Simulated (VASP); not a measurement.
**SnO₂: single-point calculation**

SnO₂ (6 atoms in the cell), computed with Kohn-Sham DFT of a periodic cell, PBE, VASP PAW PBE potentials, soft, no spin polarisation (VASP 6.6.1).

The structure derives from a Materials Project entry. It belongs to a series of runs on one base structure; here: EDIFF = 0.001; atoms moved at random by about 0.02 A.

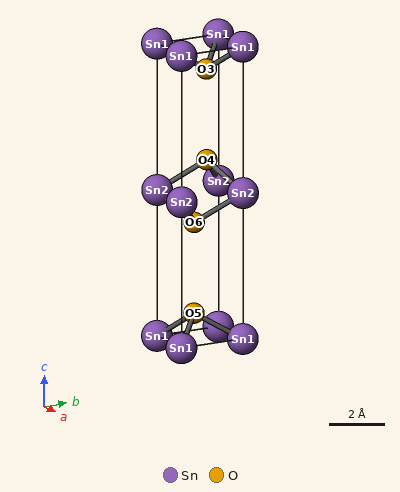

Figure 1. The input geometry (ball-and-stick view of the cell of the calculation, seen slightly off an axis; atoms are numbered from 1 in the order of the input).

INCAR
```
PREC     = Accurate       # precision mode
ENCUT    = 400            # plane-wave cutoff, eV
EDIFF    = 0.001          # SCF threshold, eV
ISMEAR   = 0              # smearing method
SIGMA    = 0.02           # smearing width, eV
LREAL    = False          # projectors in reciprocal space
LASPH    = True           # aspherical terms in the spheres
NELM     = 80             # most SCF steps
ALGO     = Fast           # electronic algorithm
ISIF     = 2              # what is computed and relaxed
LWAVE    = False          # write WAVECAR
LCHARG   = False          # write CHGCAR
GGA      = PE             # functional
NBANDS   = 35             # bands
```

KPOINTS
```
Automatic mesh
0
Gamma
  7 7 3
```

POSCAR
```
SnO2
1.0
    3.2305756168      0.0000000000      0.0000000000
   -1.6152878084      2.7977605530      0.0000000000
    0.0000000000      0.0000000000     10.7905620000
Sn O
2 4
Direct
   -0.0048370000     -0.0035510000     -0.0012030000
    0.0010700000     -0.0019340000      0.4982440000
    0.3357310000      0.6658720000      0.9053200000
    0.3356140000      0.6729900000      0.5946320000
    0.6637120000      0.3322060000      0.0942840000
    0.6663690000      0.3349980000      0.4048160000
```

Machine: 1 thread of Intel Xeon @ 2.50GHz (Skylake/Cascade Lake), 128 GiB of memory available, shared host.

Command:
```bash
cat potpaw_PBE.64/Sn_d/POTCAR potpaw_PBE.64/O_s/POTCAR > POTCAR
mpirun -np 1 vasp_std > vasp.out
```

OSZICAR
```
N       E                     dE             d eps       ncg     rms          rms(c)
DAV:   1     0.559879384084E+03    0.55988E+03   -0.22327E+04  5402   0.179E+03
DAV:   2     0.343798407015E+02   -0.52550E+03   -0.50288E+03  5413   0.524E+02
DAV:   3    -0.391617533559E+02   -0.73542E+02   -0.72873E+02  5788   0.186E+02
DAV:   4    -0.421695421289E+02   -0.30078E+01   -0.30025E+01  6249   0.419E+01
DAV:   5    -0.422577434230E+02   -0.88201E-01   -0.88190E-01  6758   0.733E+00    0.255E+01
RMM:   6    -0.362430522768E+02    0.60147E+01   -0.17807E+01  6371   0.255E+01    0.382E+01
RMM:   7    -0.363873229747E+02   -0.14427E+00   -0.18987E+00  6753   0.729E+00    0.349E+01
RMM:   8    -0.366358006476E+02   -0.24848E+00   -0.12382E+00  6151   0.700E+00    0.206E+01
RMM:   9    -0.364142872482E+02    0.22151E+00   -0.12132E-01  6711   0.257E+00    0.119E+01
RMM:  10    -0.363269912618E+02    0.87296E-01   -0.61268E-02  6670   0.169E+00    0.105E+01
RMM:  11    -0.362976681531E+02    0.29323E-01   -0.23865E-02  6629   0.917E-01    0.836E+00
RMM:  12    -0.362693615536E+02    0.28307E-01   -0.16863E-02  6422   0.841E-01    0.602E+00
RMM:  13    -0.362521786698E+02    0.17183E-01   -0.14408E-02  6000   0.635E-01    0.404E+00
RMM:  14    -0.362433780461E+02    0.88006E-02   -0.10301E-02  6055   0.514E-01    0.204E+00
RMM:  15    -0.362405874839E+02    0.27906E-02   -0.49147E-03  5568   0.365E-01    0.834E-01
RMM:  16    -0.362401181964E+02    0.46929E-03   -0.18465E-03  4108   0.220E-01
   1 F= -.36240118E+02 E0= -.36240118E+02  d E =-.211315E-14
```

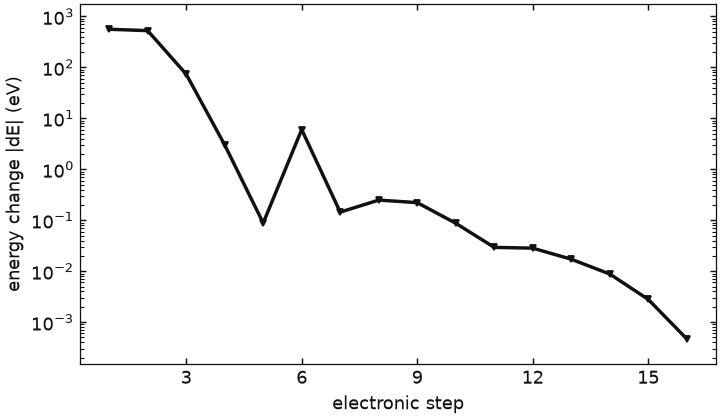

Figure 2. Convergence of the self-consistent field: energy change |dE| against the electronic step. It takes 16 electronic steps. The density is held fixed in the first few steps, and dE rises again when its update begins.

Parts of OUTCAR
```
PREC = Accurate
   ENCUT = 400
   EDIFF = 0.001
   ISMEAR = 0
   LREAL = False
   LASPH = True
   NELM = 80
   ISIF = 2
   GGA = PE

 Found     74 irreducible k-points:

 Following reciprocal coordinates:
            Coordinates               Weight
  0.000000  0.000000  0.000000      1.000000
  0.142857 -0.000000  0.000000      2.000000
  0.000000  0.142857  0.000000      2.000000
 -0.142857  0.142857  0.000000      2.000000
  0.285714 -0.000000  0.000000      2.000000
  0.000000  0.285714  0.000000      2.000000
   k-points           NKPTS =     74   k-points in BZ     NKDIM =     74   number of bands    NBANDS=     35
   number of dos      NEDOS =    301   number of ions     NIONS =      6
   total plane-waves  NPLWV =  40320
   dimension x,y,z NGX =    24 NGY =   24 NGZ =   70
   dimension x,y,z NGXF=    48 NGYF=   48 NGZF=  140
   ions per type =               2   4
   NGX,Y,Z   is equivalent  to a cutoff of  12.35, 12.35, 10.78 a.u.
   NGXF,Y,Z  is equivalent  to a cutoff of  24.70, 24.70, 21.57 a.u.
 SYSTEM =  unknown system
   PREC   = accura    normal or accurate (medium, high low for compatibility)
   ISTART =      0    job   : 0-new  1-cont  2-samecut
   ICHARG =      2    charge: 1-file 2-atom 10-const
   ISPIN  =      1    spin polarized calculation?
   LNONCOLLINEAR =      F non collinear calculations
   LSORBIT =      F    spin-orbit coupling
   LASPH  =      T    aspherical Exc in radial PAW
   ENCUT  =  400.0 eV  29.40 Ry    5.42 a.u.   5.27  5.27 17.60*2*pi/ulx,y,z
   NELM   =     80;   NELMIN=  2; NELMDL= -5     # of ELM steps
   EDIFF  = 0.1E-02   stopping-criterion for ELM
   LREAL  =      F    real-space projection
   EDIFFG = 0.1E-01   stopping-criterion for IOM
   NSW    =      0    number of steps for IOM
   IBRION =     -1    ionic relax: 0-MD 1-quasi-New 2-CG
   NFREE  =      0    steps in history (QN), initial steepest desc. (CG)
   ISIF   =      2    stress and relaxation
   ISYM   =      2    0-nonsym 1-usesym 2-fastsym
   POTIM  = 0.5000    time-step for ionic-motion
   TEBEG  =    0.0;   TEEND  =   0.0 temperature during run
   PSTRESS=    0.0 pullay stress
   NELECT =      52.0000    total number of electrons
   NUPDOWN=      -1.0000    fix difference up-down
   EMIN   =  10.00;   EMAX   =-10.00  energy-range for DOS
   EFERMI =   0.00;   METHOD = LEGACY
   ISMEAR =     0;   SIGMA  =   0.02  broadening in eV -4-tet -1-fermi 0-gaus
   EFERMI_NEDOS =   21; number of points for ismear=-14 and -15
   IALGO  =     68    algorithm
   IMIX   =      4    mixing-type and parameters
     AMIX     =   0.40;   BMIX     =  1.00
     AMIX_MAG =   1.60;   BMIX_MAG =  1.00
  volume/ion in A,a.u.               =      16.25       109.69
  Fermi-wavevector in a.u.,A,eV,Ry     =   1.327490  2.508591 23.976574  1.762228
  Thomas-Fermi vector in A             =   2.456798
   LORBIT       =      0    0 simple, 1 ext, 2 COOP (PROOUT), +10 PAW based schemes
   GGA     = PE    functional components
   LHFCALC =     F    Hartree Fock is set to
   AEXX    =    0.0000 exact exchange contribution
   IVDW    =     0    specifies the selected vdW correction
   LEPSILON=     F    determine dielectric tensor
   LRPA    =     F    only Hartree local field effects (RPA)
 non-spin polarized calculation
 RMM-DIIS sequential band-by-band and
 Gauss-broadening in eV      SIGMA  =   0.02
  energy-cutoff  :      400.00
  volume of cell :       97.53
 maximum number of plane-waves:      1789
 NGX is ok and might be reduce to    24
   NGX = 11   NGY = 11   NGZ = 35

 number of electron      51.9999995 magnetization

 Free energy of the ion-electron system (eV)
  ---------------------------------------------------
  ext. energy  EPLUGINS =         0.00000000
  ---------------------------------------------------
  free energy    TOTEN  =       -36.24011820 eV

  energy without entropy =      -36.24011820  energy(sigma->0) =      -36.24011820

 E-fermi :   2.4007     XC(G=0):  -9.2012     alpha+bet :-10.7200

 val. band max:        2.2986941964   @ k =   0.4286  -0.1429   0.0000
 cond. band min:       4.3636131616   @ k =   0.0000   0.0000   0.0000
 fundamental gap:      2.0649189652
 Fermi energy:         2.4007418711

 k-point     1 :       0.0000    0.0000    0.0000
  band No.  band energies     occupation
      1     -17.7441      2.00000
      2     -17.7360      2.00000
      3     -17.5449      2.00000
      4     -17.5438      2.00000
      5     -17.5301      2.00000
      6     -17.5275      2.00000
      7     -17.3667      2.00000
      8     -17.3659      2.00000
      9     -17.3503      2.00000
     10     -17.3496      2.00000
     11     -15.6240      2.00000
     12     -15.5968      2.00000
     13     -13.9534      2.00000
     14     -13.9096      2.00000
     15      -1.5197      2.00000
     16      -1.2689      2.00000
     17       0.9497      2.00000
     18       0.9695      2.00000
     19       0.9917      2.00000
     20       1.0289      2.00000
     21       1.3059      2.00000
     22       1.4216      2.00000
     23       1.4349      2.00000
     24       1.4485      2.00000
     25       1.4612      2.00000
     26       1.9245      2.00000
     27       4.3636      0.00000
     28       5.0707      0.00000
     29       7.7311      0.00000
     30       8.0822      0.00000
     31      12.4635      0.00000
     32      12.6743      0.00000
     33      13.3574      0.00000
     34      13.3928      0.00000
     35      13.4355      0.00000

 k-point     2 :       0.1429   -0.0000    0.0000
  band No.  band energies     occupation
      1     -17.7308      2.00000
      2     -17.7154      2.00000
      3     -17.6397      2.00000
      4     -17.6323      2.00000
      5     -17.5050      2.00000
      6     -17.4888      2.00000
      7     -17.3991      2.00000
      8     -17.3825      2.00000
      9     -17.3657      2.00000
     10     -17.3491      2.00000
     11     -15.4826      2.00000
     12     -15.4559      2.00000
     13     -13.6691      2.00000
     14     -13.6264      2.00000
     15      -1.8982      2.00000
     16      -1.7658      2.00000
     17       0.0480      2.00000
     18       0.2230      2.00000
     19       0.5499      2.00000
     20       0.5745      2.00000
     21       0.9313      2.00000
     22       1.1676      2.00000
     23       1.5947      2.00000
     24       1.6218      2.00000
     25       1.6916      2.00000
     26       2.1371      2.00000
     27       5.3439      0.00000
     28       5.8365      0.00000
     29       8.3620      0.00000
     30       8.8046      0.00000
     31      11.6159      0.00000
     32      12.4674      0.00000
     33      12.9658      0.00000
     34      13.4130      0.00000
     35      13.7778      0.00000

 k-point     3 :       0.0000    0.1429    0.0000
  band No.  band energies     occupation
      1     -17.7376      2.00000
      2     -17.7210      2.00000
      3     -17.6330      2.00000
      4     -17.6256      2.00000
      5     -17.5053      2.00000
      6     -17.4902      2.00000
      7     -17.3993      2.00000
      8     -17.3826      2.00000
      9     -17.3651      2.00000
     10     -17.3488      2.00000
     11     -15.4794      2.00000
     12     -15.4527      2.00000
     13     -13.6744      2.00000
     14     -13.6314      2.00000
     15      -1.8889      2.00000
     16      -1.7548      2.00000
     17       0.0603      2.00000
     18       0.2331      2.00000
     19       0.5284      2.00000
     20       0.5532      2.00000
     21       0.9375      2.00000
     22       1.1764      2.00000
     23       1.5897      2.00000
     24       1.6181      2.00000
     25       1.6968      2.00000
     26       2.1410      2.00000
     27       5.3382      0.00000
     28       5.8306      0.00000
     29       8.3615      0.00000
     30       8.8053      0.00000
     31      11.6000      0.00000
     32      12.4189      0.00000
     33      12.9629      0.00000
     34      13.3824      0.00000
     35      13.7815      0.00000

 k-point     4 :      -0.1429    0.1429    0.0000
  band No.  band energies     occupation
      1     -17.7317      2.00000
      2     -17.7257      2.00000
      3     -17.6387      2.00000
      4     -17.6207      2.00000
      5     -17.5050      2.00000
      6     -17.4907      2.00000
      7     -17.3994      2.00000
      8     -17.3827      2.00000
      9     -17.3654      2.00000
     10     -17.3485      2.00000
     11     -15.4803      2.00000
     12     -15.4531      2.00000
     13     -13.6726      2.00000
     14     -13.6314      2.00000
     15      -1.8915      2.00000
     16      -1.7540      2.00000
     17       0.0612      2.00000
     18       0.2358      2.00000
     19       0.5254      2.00000
     20       0.5546      2.00000
     21       0.9326      2.00000
     22       1.1723      2.00000
     23       1.5942      2.00000
     24       1.6220      2.00000
     25       1.6958      2.00000
     26       2.1405      2.00000
     27       5.3393      0.00000
     28       5.8312      0.00000
     29       8.3617      0.00000
     30       8.8053      0.00000
     31      11.6021      0.00000
     32      12.4249      0.00000
     33      12.9628      0.00000
     34      13.3860      0.00000
     35      13.8028      0.00000

 k-point     5 :       0.2857   -0.0000    0.0000
  band No.  band energies     occupation
      1     -18.0472      2.00000
      2     -18.0368      2.00000
      3     -17.5212      2.00000
      4     -17.5081      2.00000
      5     -17.4570      2.00000
      6     -17.4411      2.00000
      7     -17.4156      2.00000
      8     -17.3991      2.00000
      9     -17.3224      2.00000
     10     -17.3049      2.00000
     11     -15.0598      2.00000
     12     -15.0336      2.00000
     13     -13.1296      2.00000
     14     -13.0883      2.00000
     15      -3.0032      2.00000
     16      -2.9513      2.00000
     17      -1.1007      2.00000
     18      -0.9550      2.00000
     19      -0.1423      2.00000
     20      -0.1192      2.00000
     21       0.7242      2.00000
     22       1.0556      2.00000
     23       1.7057      2.00000
     24       1.7400      2.00000
     25       1.8192      2.00000
     26       2.2305      2.00000
     27       6.8123      0.00000
     28       7.0177      0.00000
     29       9.0537      0.00000
     30       9.7600      0.00000
     31      11.1521      0.00000
     32      11.8556      0.00000
     33      13.3898      0.00000
     34      13.8307      0.00000
     35      14.5068      0.00000

 k-point     6 :       0.0000    0.2857    0.0000
  band No.  band energies     occupation
      1     -18.0489      2.00000
      2     -18.0369      2.00000
      3     -17.5177      2.00000
      4     -17.5058      2.00000
      5     -17.4566      2.00000
      6     -17.4422      2.00000
      7     -17.4177      2.00000
      8     -17.4005      2.00000
      9     -17.3226      2.00000
     10     -17.3053      2.00000
     11     -15.0518      2.00000
     12     -15.0252      2.00000
     13     -13.1456      2.00000
     14     -13.1025      2.00000
     15      -2.9728      2.00000
     16      -2.9194      2.00000
     17      -1.1087      2.00000
     18      -0.9642      2.00000
     19      -0.1580      2.00000
     20      -0.1347      2.00000
     21       0.7424      2.00000
     22       1.0764      2.00000
     23       1.6994      2.00000
     24       1.7349      2.00000
     25       1.8222      2.00000
     26       2.2311      2.00000
     27       6.7931      0.00000
     28       6.9994      0.00000
     29       9.0424      0.00000
     30       9.7497      0.00000
     31      11.1437      0.00000
     32      11.8248      0.00000
     33      13.3703      0.00000
     34      13.8380      0.00000
     35      14.5188      0.00000

 [... further k-points ...]

------------------------ aborting loop because EDIFF is reached ----------------------------------------

  FORCE on cell =-STRESS in cart. coord.  units (eV):
  Direction    XX          YY          ZZ          XY          YZ          ZX
  --------------------------------------------------------------------------------------
  -------------------------------------------------------------------------------------
  Total        0.1585432      0.1667513     -0.0476600      0.0204262     -0.1140375      0.1891266
  in kB        2.6044952      2.7393363     -0.7829422      0.3355543     -1.8733716      3.1069103
  external PRESSURE =       1.5202964 kB  Pullay stress =       0.0000000 kB

 VOLUME and BASIS-vectors are now :
 -----------------------------------------------------------------------------
  energy-cutoff  :      400.00
  volume of cell :       97.53
      direct lattice vectors                 reciprocal lattice vectors
     3.230575617  0.000000000  0.000000000     0.309542360  0.178714365  0.000000000
    -1.615287808  2.797760553  0.000000000     0.000000000  0.357428730  0.000000000
     0.000000000  0.000000000 10.790562000     0.000000000  0.000000000  0.092673579

 POSITION                                       TOTAL-FORCE (eV/Angst)
 -----------------------------------------------------------------------------------
      1.60540      2.78783     10.77758         0.151408      0.103636      0.218260
     -1.60871      2.79235      5.37633        -0.134584      0.212307      0.338613
      0.00903      1.86295      9.76891        -0.171623     -0.060277     -0.007739
     -0.00285      1.88286      6.41641         0.063717     -0.166706     -0.327663
      1.60756      0.92943      1.01738         0.019572     -0.044059     -0.211398
      1.61164      0.93724      4.36819         0.071510     -0.044901     -0.010073
 -----------------------------------------------------------------------------------
    total drift:                               -0.000160     -0.001470      0.001963

  FREE ENERGIE OF THE ION-ELECTRON SYSTEM (eV)
  ---------------------------------------------------
  free  energy   TOTEN  =       -36.2401181964 eV

  energy  without entropy=      -36.2401181964  energy(sigma->0) =      -36.24011820
```

CONTCAR
```
SnO2
   1.00000000000000
     3.2305756167999999    0.0000000000000000    0.0000000000000000
    -1.6152878084000000    2.7977605529999998    0.0000000000000000
     0.0000000000000000    0.0000000000000000   10.7905619999999995
  Sn              O
     2     4
Direct
     0.9951629999999980    0.9964489999999984    0.9987970000000033
     0.0010699999999986    0.9980660000000015    0.4982439999999997
     0.3357310000000027    0.6658720000000002    0.9053200000000032
     0.3356139999999996    0.6729899999999986    0.5946319999999972
     0.6637119999999967    0.3322059999999993    0.0942840000000018
     0.6663690000000031    0.3349979999999988    0.4048159999999967

  0.00000000E+00  0.00000000E+00  0.00000000E+00
  0.00000000E+00  0.00000000E+00  0.00000000E+00
  0.00000000E+00  0.00000000E+00  0.00000000E+00
  0.00000000E+00  0.00000000E+00  0.00000000E+00
  0.00000000E+00  0.00000000E+00  0.00000000E+00
  0.00000000E+00  0.00000000E+00  0.00000000E+00
```

Summary

| quantity | value |
| --- | --- |
| outcome | converged |
| space group (tolerance 0.01 Å) | P1 (1) |
| electrons treated | 52 |
| free energy | −36.2401 eV |
| Fermi energy | 2.401 eV |
| gap on the k-point mesh | 2.06 eV |
| pressure | 0.15 GPa |
| largest force (length of the vector) | 0.422 eV/Å |
| wall time | 3.2 min |
| peak memory | 0.27 GiB |

Settings chosen away from the usual ones: EDIFF = 0.001; atoms moved at random by about 0.02 A. The settings depart from the standard set-up of this series, which can bear on the numbers.
